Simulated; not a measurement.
# Relaxation around In on the Ga site in GaN

In on the Ga site in GaN, a crystal with space group P6₃mc: charge state −1, in a supercell of 72 atoms whose total spin moment was set to 1 μB. The atoms were relaxed with r²SCAN.

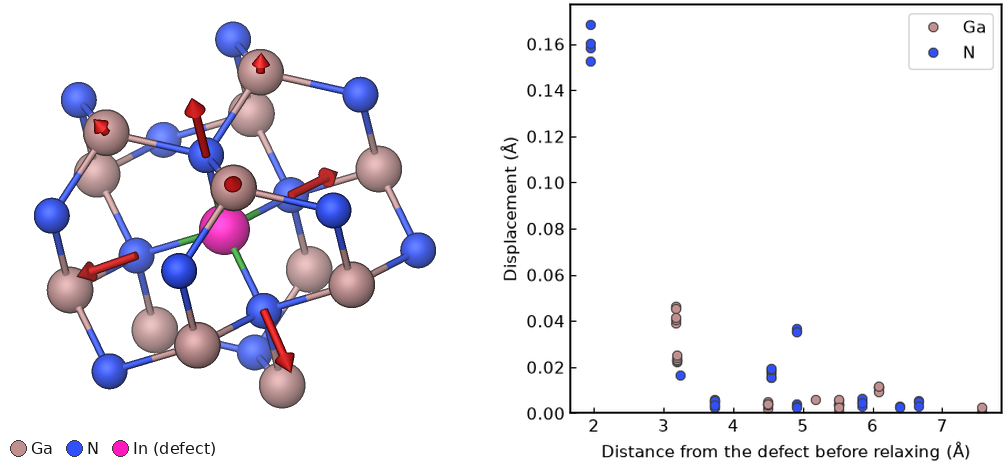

Left: the surroundings of the defect before relaxing, with arrows 9 times as long as the displacements. Right: how far each other atom moves.

The nearest neighbours of the In atom are four N. Their distance from it grows from 1.95 to 2.11 Å on average. The largest displacement of another atom is 0.17 Å; beyond 4.8 Å, half the shortest distance between a defect and its periodic image, no atom moves by more than 0.04 Å.

The run (relaxation of atoms, r2SCAN, spin-polarised, InGa35N36, 72 atoms, charge -1, k-mesh 1×1×1, cutoff 500 eV) took 4.3 min on 8 threads of Arm Neoverse V1, shared host.
